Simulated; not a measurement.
## Run report: Zn$_{2}$BiAs$_{2}$, geometry relaxation (part 1 of 2)

System: Zn$_{2}$BiAs$_{2}$ (P-3m1, 5 atoms in the cell).
Method: DFT PBE, scalar-relativistic, plane waves, PAW, no spin polarisation.

The structure derives from a Materials Project entry. It belongs to a series of runs on one base structure; here: Eu -> Bi on all its sites, cell and atoms relaxed. Figures and captions count atoms from 1; the log counts them from 0 in places.

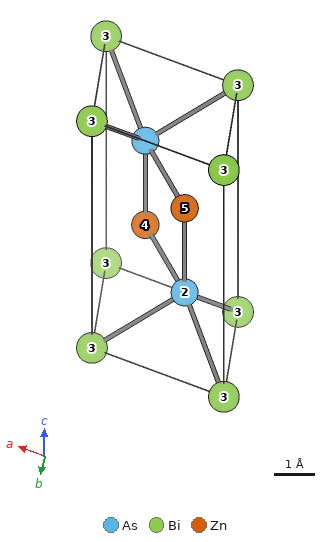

The input geometry (ball-and-stick view of the cell of the calculation, seen at an oblique angle; atoms are numbered from 1 in the order of the input). An atom can appear more than once, as a periodic image. Near neighbours in the periodic cell (some may lie outside the picture): As has 3 Bi at 2.92 Å and 4 Zn at 2.43 to 2.48 Å; Bi has 6 As at 2.92 Å; Zn has 4 As at 2.43 to 2.48 Å.

### Input
```yaml
crystal:
  lattice:
    - [4.0375331681, 0.0, 0.0]
    - [-2.018766584, 3.4966062922, 0.0]
    - [0.0, 0.0, 6.6942044951]
  atoms:
    - { symbol: As, position: [0.6666666667, 0.3333333333, 0.7361774624] }
    - { symbol: As, position: [0.3333333333, 0.6666666667, 0.2638225376] }
    - { symbol: Bi, position: [0.0, 0.0, 0.0] }
    - { symbol: Zn, position: [0.6666666667, 0.3333333333, 0.3652589567] }
    - { symbol: Zn, position: [0.3333333333, 0.6666666667, 0.6347410433] }
basis:
  ecutwfc: 420
kpoints:
  mp_grid: { grid: [6, 6, 4] }
hamiltonian:
  xc: pbe
scf:
  occupations: { method: gaussian, width: 0.1 }
output:
  forces: true
  stress: true
  eigenvalues: true
relax:
  adjacent_minimum: "off"
  f_tol: 0.05
  max_steps: 50
  cell: { stress_tol: 0.5 }
```

Hardware: 8 threads of Intel Xeon (Sapphire Rapids), 64 GiB of memory available, shared host.

Launch command:
```bash
dft run input.yaml --threads 8 --pin off --max-ram 14336MiB --backend cpu --events-out ev --progress --plain --runs-dir out
```

### Log
```
Engine: dft, x86_64-unknown-linux-gnu
Pseudopotentials: kind: paw
Pseudopotential: As, paw, valence charge 15, recommended cutoff 420 eV (normal), As.paw
Pseudopotential: Bi, paw, valence charge 15, recommended cutoff 420 eV (normal), Bi.paw
Pseudopotential: Zn, paw, valence charge 12, recommended cutoff 420 eV (normal), Zn.paw
Functional definition: PBE
  parameter kappa = 0.804
  parameter beta = 0.06672455060314922
  exchange = pbe_x(kappa = kappa, mu = beta*pi^2/3)
  correlation = pbe_c(beta = beta)
Crystal: 5 atoms, lattice volume = 94.507 Å³
Basis set: ecut = 420 eV, 1835 PW (Γ), exchange–correlation on 54×54×90 points (8 copies of the dense FFT grid, shifted against one another)
Bands: 42, of which v1, the nominal top of the filled ones, is band 35 counted from 1 (34 counted from 0)
Symmetry: 12 space group operations
Space group: P-3m1 (ITA 164), of the structure as read, at distance tolerance 4.6e-5 Å
k-points: 24 of 144
Non-local potential: As, projectors of the file, l = 0: 2, l = 1: 2, l = 2: 3, l = 3: 1
Non-local potential: Bi, projectors of the file, l = 0: 2, l = 1: 2, l = 2: 2, l = 3: 2
Non-local potential: Zn, projectors of the file, l = 0: 2, l = 1: 2, l = 2: 3, l = 3: 1
PAW form: soft (Blöchl's): semilocal exchange-correlation on the pseudo side does not see the compensation charge
PAW one-centre angular grid: As, 590 points (default); XC on 64 Gauss nodes
PAW one-centre angular grid: Bi, 590 points (default); XC on 64 Gauss nodes
PAW one-centre angular grid: Zn, 590 points (default); XC on 64 Gauss nodes
Initial density: superposition of atomic densities (neutral atoms: chi_scale 0, normalization atom), corrected by the library's trained network
Initial wavefunctions: pseudopotential atomic-orbital guess
Functional: x = pbe(κ = 0.804, μ = 0.2195149727645171), c = pbe(β = 0.06672455060314922)
SCF iter   1: F=—  HF=-28745.928007 eV  |F-HF|=—  |Δ(HF+E_count)|=         —  Δρ=2.71e-3  dr2=1.04e-2  ethr=1.77e-3  ⟨swp⟩=7.0  Hψ=4173  notcnv=0  defer=2
preconditioner: auto → LDOS  [metal: Δε(μ)=0.033 eV  Ē_g=14.038 eV  σ=0.100 eV  W_gap=0.18  n_scr=22 (ndim 8)  ℏωp=26.7 eV  f_vac=0.019  D(μ)=3.27/eV (n_scr^D=22)  β→1.0]
SCF iter   2: F=—  HF=-28745.926299 eV  |F-HF|=—  |Δ(HF+E_count)|=   1.71e-3  Δρ=1.66e-3  dr2=2.07e-3  ethr=1.50e-5  ⟨swp⟩=2.0  Hψ=2033  notcnv=0  defer=3
SCF iter   3: F=—  HF=-28745.925393 eV  |F-HF|=—  |Δ(HF+E_count)|=   9.06e-4  Δρ=7.95e-4  dr2=5.18e-4  ethr=3.01e-6  ⟨swp⟩=2.0  Hψ=1789  notcnv=0  defer=3
SCF iter   4: F=—  HF=-28745.925286 eV  |F-HF|=—  |Δ(HF+E_count)|=   1.07e-4  Δρ=4.56e-4  dr2=1.81e-4  ethr=7.51e-7  ⟨swp⟩=2.0  Hψ=1373  notcnv=0  defer=3
SCF iter   5: F=—  HF=-28745.925225 eV  |F-HF|=—  |Δ(HF+E_count)|=   6.05e-5  Δρ=1.27e-4  dr2=4.40e-5  ethr=2.62e-7  ⟨swp⟩=2.2  Hψ=1421  notcnv=0  defer=3
SCF iter   6: F=—  HF=-28745.925211 eV  |F-HF|=—  |Δ(HF+E_count)|=   1.45e-5  Δρ=4.50e-5  dr2=6.35e-6  ethr=6.38e-8  ⟨swp⟩=2.8  Hψ=1588  notcnv=0  defer=3
SCF iter   7: F=—  HF=-28745.925209 eV  |F-HF|=—  |Δ(HF+E_count)|=   1.31e-6  Δρ=1.47e-5  dr2=7.11e-7  ethr=9.21e-9  ⟨swp⟩=2.0  Hψ=1789  notcnv=0  defer=3
SCF iter   8: F=-28745.925209 eV  HF=-28745.925209 eV  |F-HF|=5.40e-9  |Δ(HF+E_count)|=   1.36e-7  Δρ=3.85e-6  dr2=1.75e-8  ethr=1.45e-10  ⟨swp⟩=7.2  Hψ=5369  notcnv=0
SCF 1 converged in 8 iterations: F = -28745.925209 eV  dr2 = 1.75e-8
  greatest PAW one-centre occupation: 0.999 electrons in one spin orbital (limit 2), on the As atom at site 1 (counted from 0), in its partial waves of l = 2
relax step   1: F+E_penalty+E_count = -28745.92520921 eV  Δ(F+E_penalty+E_count) = +0.000e0 eV  max|allowed force component| = 6.609e-1 eV/Å  Δτ_max = 0.0000 Å  P = +17.783 GPa  Ω = 94.507 Å³  (8 SCF iters, dr2 threshold 1.00e-7 eV, accepted)
Crystal: 5 atoms, lattice volume = 105.134 Å³
Basis set: ecut = 420 eV, 2033 PW (Γ), exchange–correlation on 54×54×90 points (8 copies of the dense FFT grid, shifted against one another)
Initial density: handed on by an earlier stage of this run
Initial wavefunctions: those handed on with the density
iter 1 solved again at ethr=3.67e-5 eV; its pass at ethr=3.10e-3 eV (dr2=2.53e-2 eV) is discarded
SCF iter   1: F=—  HF=-28746.688782 eV  |F-HF|=—  |Δ(HF+E_count)|=         —  Δρ=4.51e-3  dr2=2.67e-2  ethr=3.67e-5  ⟨swp⟩=1.8  Hψ=5865  notcnv=0
preconditioner: auto → LDOS  [insulator: Δε(μ)=0.101 eV  Ē_g=13.568 eV  σ=0.100 eV  W_gap=0.53  n_scr=34 (ndim 8)  ℏωp=25.4 eV  f_vac=0.028  D(μ)=2.72/eV (n_scr^D=22)  ε∞_Penn≈4.5  β→1.0]
SCF iter   2: F=—  HF=-28746.691383 eV  |F-HF|=—  |Δ(HF+E_count)|=   2.60e-3  Δρ=4.65e-3  dr2=1.51e-2  ethr=3.67e-5  ⟨swp⟩=2.8  Hψ=2142  notcnv=0
SCF iter   3: F=—  HF=-28746.686279 eV  |F-HF|=—  |Δ(HF+E_count)|=   5.10e-3  Δρ=2.45e-3  dr2=3.98e-3  ethr=2.19e-5  ⟨swp⟩=2.2  Hψ=1716  notcnv=0  defer=6
SCF iter   4: F=—  HF=-28746.684788 eV  |F-HF|=—  |Δ(HF+E_count)|=   1.49e-3  Δρ=6.34e-4  dr2=6.60e-4  ethr=5.77e-6  ⟨swp⟩=2.0  Hψ=1220  notcnv=0  defer=6
SCF iter   5: F=—  HF=-28746.684673 eV  |F-HF|=—  |Δ(HF+E_count)|=   1.15e-4  Δρ=1.24e-4  dr2=4.84e-5  ethr=9.56e-7  ⟨swp⟩=2.0  Hψ=1356  notcnv=0  defer=6
SCF iter   6: F=—  HF=-28746.684681 eV  |F-HF|=—  |Δ(HF+E_count)|=   8.40e-6  Δρ=3.37e-5  dr2=4.69e-6  ethr=7.01e-8  ⟨swp⟩=2.4  Hψ=1475  notcnv=0  defer=6
SCF iter   7: F=-28746.684680 eV  HF=-28746.684680 eV  |F-HF|=1.59e-7  |Δ(HF+E_count)|=   6.75e-7  Δρ=1.07e-5  dr2=2.21e-7  ethr=7.25e-10  ⟨swp⟩=8.1  Hψ=6029  notcnv=0
SCF 2 converged in 7 iterations: F = -28746.684680 eV  dr2 = 2.21e-7
relax step   2: F+E_penalty+E_count = -28746.68468010 eV  Δ(F+E_penalty+E_count) = -7.595e-1 eV  max|allowed force component| = 6.065e-1 eV/Å  Δτ_max = 0.0221 Å  P = +6.157 GPa  Ω = 105.134 Å³  energy of the carried Pulay correction = -4.582e-3 eV  (7 SCF iters, dr2 threshold 5.00e-7 eV, accepted)
Crystal: 5 atoms, lattice volume = 111.374 Å³
Basis set: ecut = 420 eV, 2119 PW (Γ), exchange–correlation on 54×54×90 points (8 copies of the dense FFT grid, shifted against one another)
iter 1 solved again at ethr=1.10e-5 eV; its pass at ethr=3.10e-3 eV (dr2=7.60e-3 eV) is discarded
SCF iter   1: F=—  HF=-28746.885493 eV  |F-HF|=—  |Δ(HF+E_count)|=         —  Δρ=3.33e-3  dr2=8.01e-3  ethr=1.10e-5  ⟨swp⟩=2.4  Hψ=6115  notcnv=0
preconditioner: auto → LDOS  [insulator: Δε(μ)=0.112 eV  Ē_g=13.276 eV  σ=0.100 eV  W_gap=0.57  n_scr=34 (ndim 8)  ℏωp=24.6 eV  f_vac=0.029  D(μ)=2.33/eV (n_scr^D=22)  ε∞_Penn≈4.4  β→1.0]
SCF iter   2: F=—  HF=-28746.885978 eV  |F-HF|=—  |Δ(HF+E_count)|=   4.84e-4  Δρ=2.47e-3  dr2=4.81e-3  ethr=1.10e-5  ⟨swp⟩=3.0  Hψ=2124  notcnv=0
SCF iter   3: F=—  HF=-28746.884674 eV  |F-HF|=—  |Δ(HF+E_count)|=   1.30e-3  Δρ=1.51e-3  dr2=1.37e-3  ethr=6.98e-6  ⟨swp⟩=3.0  Hψ=1586  notcnv=0
SCF iter   4: F=—  HF=-28746.884062 eV  |F-HF|=—  |Δ(HF+E_count)|=   6.12e-4  Δρ=3.84e-4  dr2=1.20e-4  ethr=1.99e-6  ⟨swp⟩=2.0  Hψ=1464  notcnv=0
SCF iter   5: F=—  HF=-28746.884041 eV  |F-HF|=—  |Δ(HF+E_count)|=   2.15e-5  Δρ=9.26e-5  dr2=5.95e-6  ethr=1.73e-7  ⟨swp⟩=2.0  Hψ=1351  notcnv=0
SCF iter   6: F=-28746.884041 eV  HF=-28746.884041 eV  |F-HF|=3.07e-8  |Δ(HF+E_count)|=   7.65e-7  Δρ=1.45e-5  dr2=1.67e-7  ethr=7.25e-10  ⟨swp⟩=7.3  Hψ=5859  notcnv=0
SCF 3 converged in 6 iterations: F = -28746.884041 eV  dr2 = 1.67e-7
relax step   3: F+E_penalty+E_count = -28746.88404145 eV  Δ(F+E_penalty+E_count) = -1.994e-1 eV  max|allowed force component| = 2.809e-1 eV/Å  Δτ_max = 0.0388 Å  P = +1.356 GPa  Ω = 111.374 Å³  energy of the carried Pulay correction = -7.053e-3 eV  (6 SCF iters, dr2 threshold 5.00e-7 eV, accepted)
Crystal: 5 atoms, lattice volume = 113.234 Å³
Basis set: ecut = 420 eV, 2179 PW (Γ), exchange–correlation on 54×54×90 points (8 copies of the dense FFT grid, shifted against one another)
iter 1 solved again at ethr=9.86e-6 eV; its pass at ethr=3.10e-3 eV (dr2=6.81e-3 eV) is discarded
SCF iter   1: F=—  HF=-28746.913016 eV  |F-HF|=—  |Δ(HF+E_count)|=         —  Δρ=2.70e-3  dr2=6.95e-3  ethr=9.86e-6  ⟨swp⟩=1.9  Hψ=5598  notcnv=0
preconditioner: auto → LDOS  [metal: Δε(μ)=0.068 eV  Ē_g=13.172 eV  σ=0.100 eV  W_gap=0.37  n_scr=34 (ndim 8)  ℏωp=24.4 eV  f_vac=0.027  D(μ)=2.20/eV (n_scr^D=10)  β→1.0]
SCF iter   2: F=—  HF=-28746.912703 eV  |F-HF|=—  |Δ(HF+E_count)|=   3.13e-4  Δρ=1.54e-3  dr2=4.50e-3  ethr=9.86e-6  ⟨swp⟩=2.1  Hψ=1893  notcnv=0
SCF iter   3: F=—  HF=-28746.911535 eV  |F-HF|=—  |Δ(HF+E_count)|=   1.17e-3  Δρ=5.08e-4  dr2=2.46e-4  ethr=6.52e-6  ⟨swp⟩=2.0  Hψ=1409  notcnv=0
SCF iter   4: F=—  HF=-28746.911447 eV  |F-HF|=—  |Δ(HF+E_count)|=   8.84e-5  Δρ=2.83e-4  dr2=6.94e-5  ethr=3.57e-7  ⟨swp⟩=2.0  Hψ=1439  notcnv=0
SCF iter   5: F=—  HF=-28746.911419 eV  |F-HF|=—  |Δ(HF+E_count)|=   2.78e-5  Δρ=4.08e-5  dr2=3.66e-6  ethr=1.01e-7  ⟨swp⟩=2.0  Hψ=1374  notcnv=0
SCF iter   6: F=-28746.911419 eV  HF=-28746.911419 eV  |F-HF|=8.13e-8  |Δ(HF+E_count)|=   4.74e-7  Δρ=1.23e-5  dr2=1.76e-7  ethr=7.25e-10  ⟨swp⟩=5.5  Hψ=5213  notcnv=0
SCF 4 converged in 6 iterations: F = -28746.911419 eV  dr2 = 1.76e-7
relax step   4: F+E_penalty+E_count = -28746.91141925 eV  Δ(F+E_penalty+E_count) = -2.738e-2 eV  max|allowed force component| = 6.271e-2 eV/Å  Δτ_max = 0.0397 Å  P = +0.008 GPa  Ω = 113.234 Å³  energy of the carried Pulay correction = -7.761e-3 eV  (6 SCF iters, dr2 threshold 5.00e-7 eV, accepted)
Crystal: 5 atoms, lattice volume = 113.389 Å³
Basis set: ecut = 420 eV, 2203 PW (Γ), exchange–correlation on 54×54×90 points (8 copies of the dense FFT grid, shifted against one another)
iter 1 solved again at ethr=5.64e-7 eV; its pass at ethr=3.10e-3 eV (dr2=3.89e-4 eV) is discarded
SCF iter   1: F=—  HF=-28746.913728 eV  |F-HF|=—  |Δ(HF+E_count)|=         —  Δρ=7.00e-4  dr2=4.46e-4  ethr=5.64e-7  ⟨swp⟩=3.0  Hψ=4794  notcnv=0
preconditioner: auto → LDOS  [metal: Δε(μ)=0.058 eV  Ē_g=13.153 eV  σ=0.100 eV  W_gap=0.32  n_scr=34 (ndim 8)  ℏωp=24.4 eV  f_vac=0.027  D(μ)=2.16/eV (n_scr^D=10)  β→1.0]
SCF iter   2: F=—  HF=-28746.913722 eV  |F-HF|=—  |Δ(HF+E_count)|=   6.05e-6  Δρ=3.99e-4  dr2=3.91e-4  ethr=5.64e-7  ⟨swp⟩=2.0  Hψ=1840  notcnv=0
SCF iter   3: F=—  HF=-28746.913618 eV  |F-HF|=—  |Δ(HF+E_count)|=   1.04e-4  Δρ=8.00e-5  dr2=4.99e-6  ethr=5.64e-7  ⟨swp⟩=2.0  Hψ=1408  notcnv=0
SCF iter   4: F=—  HF=-28746.913564 eV  |F-HF|=—  |Δ(HF+E_count)|=   5.47e-5  Δρ=6.88e-5  dr2=3.27e-6  ethr=7.23e-9  ⟨swp⟩=3.4  Hψ=1733  notcnv=0
SCF iter   5: F=-28746.913562 eV  HF=-28746.913562 eV  |F-HF|=2.38e-8  |Δ(HF+E_count)|=   1.43e-6  Δρ=7.86e-6  dr2=7.68e-8  ethr=3.56e-10  ⟨swp⟩=5.3  Hψ=5241  notcnv=0
SCF 5 converged in 5 iterations: F = -28746.913562 eV  dr2 = 7.68e-8
relax step   5: F+E_penalty+E_count = -28746.91356229 eV  Δ(F+E_penalty+E_count) = -2.143e-3 eV  max|allowed force component| = 3.444e-2 eV/Å  Δτ_max = 0.0113 Å  P = -0.100 GPa  Ω = 113.389 Å³  energy of the carried Pulay correction = -7.820e-3 eV  (5 SCF iters, dr2 threshold 2.46e-7 eV, accepted)
Basis set: ecut = 420 eV, 2203 PW (Γ), exchange–correlation on 60×60×100 points (8 copies of the dense FFT grid, shifted against one another)
Initial wavefunctions: pseudopotential atomic-orbital guess (no wavefunctions were taken with the density)
iter 1 solved again at ethr=3.40e-7 eV; its pass at ethr=3.10e-3 eV (dr2=2.35e-4 eV) is discarded
SCF iter   1: F=—  HF=-28746.908200 eV  |F-HF|=—  |Δ(HF+E_count)|=         —  Δρ=1.39e-3  dr2=6.85e-5  ethr=3.40e-7  ⟨swp⟩=2.9  Hψ=6379  notcnv=0
preconditioner: auto → LDOS  [metal: Δε(μ)=0.059 eV  Ē_g=13.151 eV  σ=0.100 eV  W_gap=0.32  n_scr=34 (ndim 8)  ℏωp=24.4 eV  f_vac=0.026  D(μ)=2.16/eV (n_scr^D=10)  β→1.0]
SCF iter   2: F=—  HF=-28746.924618 eV  |F-HF|=—  |Δ(HF+E_count)|=   1.64e-2  Δρ=5.16e-5  dr2=6.82e-6  ethr=9.92e-8  ⟨swp⟩=2.0  Hψ=1481  notcnv=0
SCF iter   3: F=—  HF=-28746.924597 eV  |F-HF|=—  |Δ(HF+E_count)|=   2.05e-5  Δρ=4.56e-5  dr2=1.70e-6  ethr=9.89e-9  ⟨swp⟩=2.0  Hψ=1455  notcnv=0
SCF iter   4: F=—  HF=-28746.924605 eV  |F-HF|=—  |Δ(HF+E_count)|=   7.91e-6  Δρ=5.15e-5  dr2=1.83e-6  ethr=2.47e-9  ⟨swp⟩=2.0  Hψ=1451  notcnv=0
SCF iter   5: F=—  HF=-28746.924605 eV  |F-HF|=—  |Δ(HF+E_count)|=   5.35e-7  Δρ=4.08e-6  dr2=2.68e-8  ethr=2.47e-9  ⟨swp⟩=2.0  Hψ=1401  notcnv=0
SCF iter   6: F=-28746.924605 eV  HF=-28746.924605 eV  |F-HF|=9.57e-10  |Δ(HF+E_count)|=   4.58e-8  Δρ=1.47e-6  dr2=2.73e-9  ethr=7.25e-12  ⟨swp⟩=5.2  Hψ=4437  notcnv=0
SCF 6 converged in 6 iterations: F = -28746.924605 eV  dr2 = 2.73e-9
relax step   6: F+E_penalty+E_count = -28746.92460489 eV  Δ(F+E_penalty+E_count) = -1.104e-2 eV  max|allowed force component| = 3.500e-2 eV/Å  Δτ_max = 0.0000 Å  P = -0.001 GPa  Ω = 113.389 Å³  stress off target by 1.36e-1 GPa  SCF on the basis re-selected at this cell (its energy is not comparable with the rows above)  (6 SCF iters)
```

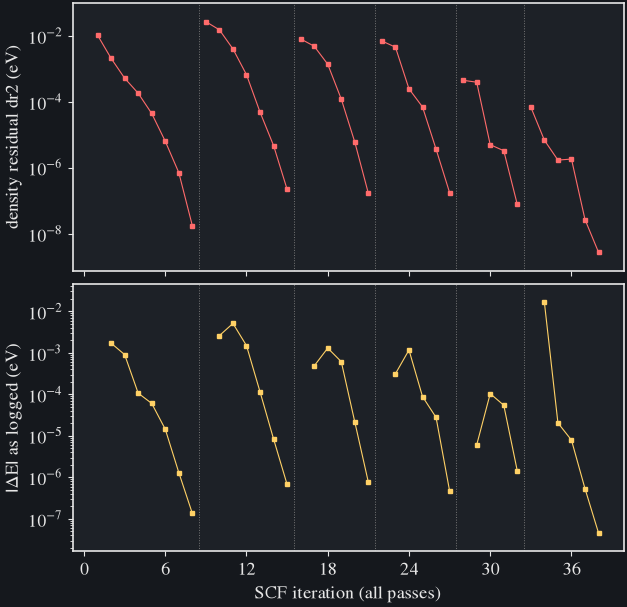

Convergence of the self-consistent field: density residual dr2 and size of the energy change against the SCF iteration. The dotted lines part the SCF passes of the relaxation: geometry steps, rejected trials and re-solves on a re-selected basis. The 6 passes take 5 to 8 iterations each, 38 in all.

Time and hardware: the PBE cell relaxation behind this (5 atoms in its input) needed 7.7 s on 8 threads of Intel Xeon Platinum 8488C (Sapphire Rapids). The machine was shared, and the program was a development build.
